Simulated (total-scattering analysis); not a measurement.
# Liquid Ni₃Pt: partial g(r) and coordination numbers

500 atoms of liquid Ni₃Pt at 2520 K were simulated by classical molecular dynamics, EAM universal-3 functions (Foiles, Baskes and Daw, Phys. Rev. B 33, 7983 (1986)). The density is 10.67 g/cm³. All curves are averages over 5.2 ps.

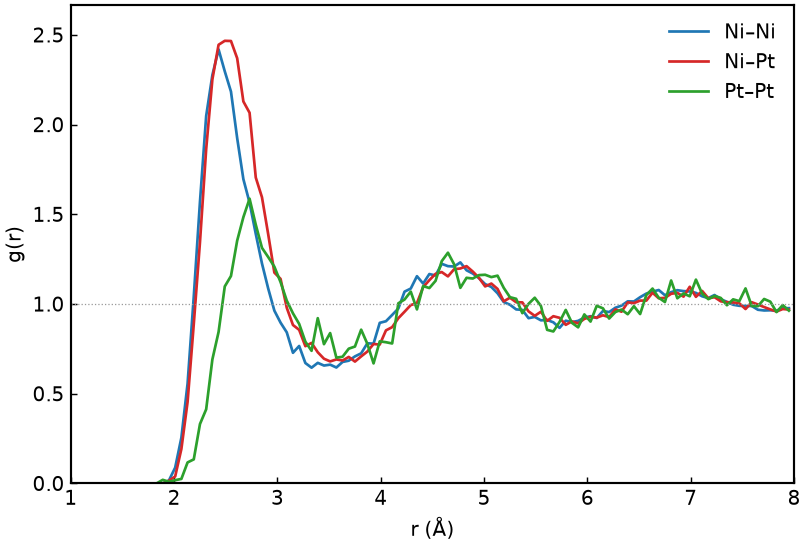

The Ni–Ni curve has its first peak at 2.43 Å and its first minimum at 3.46 Å. Counting up to there gives 8.51 Ni atoms around each Ni. g(r) doesn't fall to zero there (it stays at 0.65), so the count depends somewhat on where the shell is taken to end. Far out g(r) tends to 1, the average density: there is no long-range order. Where g is still large at the end of a shell, the count depends much on where that end is set.

| pair a–b | first peak (Å) | end of the first shell (Å) | g there | b around a | a around b |
| --- | --- | --- | --- | --- | --- |
| Ni–Ni | 2.43 | 3.46 | 0.65 | 8.51 | 8.51 |
| Ni–Pt | 2.46 | 3.58 | 0.69 | 3.44 | 10.31 |
| Pt–Pt | 2.73 | 3.66 | 0.75 | 2.70 | 2.70 |

Run time: 24 s on 1 thread of AMD EPYC 7R43 (Zen 3), shared host (LAMMPS, dynamics of 29018 steps in all, Ni3Pt, 500 atoms).
